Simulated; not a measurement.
# MnIn₂Se₄: which moments are parallel?

MnIn₂Se₄ in the trigonal space group R3m. Collinear spins, PBE. Arrows show the moments; their direction in space is only a way to draw them. Other atoms are drawn small. Thin lines mark a cell that repeats in the calculation.

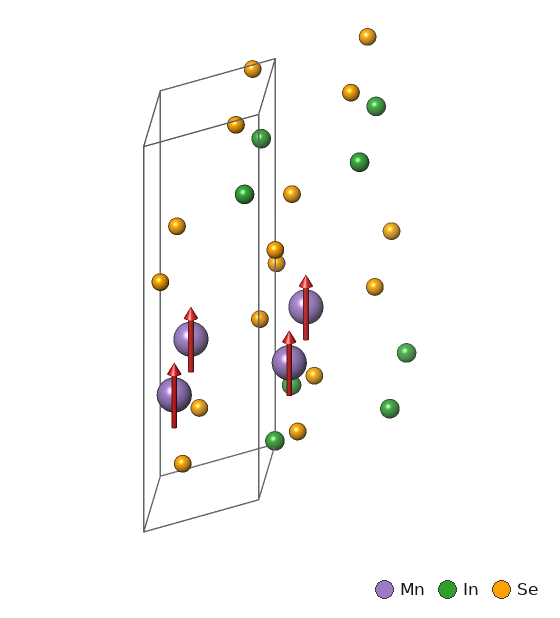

The Mn atoms carry 4.08 μB each, as the program attributes them to the atoms. The cell that ran holds one such atom, so the moments of all Mn atoms are parallel by construction. One run doesn't tell whether another order has a lower energy.

Run time: 53 s on 4 threads of Intel Xeon 6975P-C (Granite Rapids), shared host (SCF, PBE, spin-polarised, MnIn2Se4, 7 atoms, k-mesh 8×8×8, cutoff 420 eV).
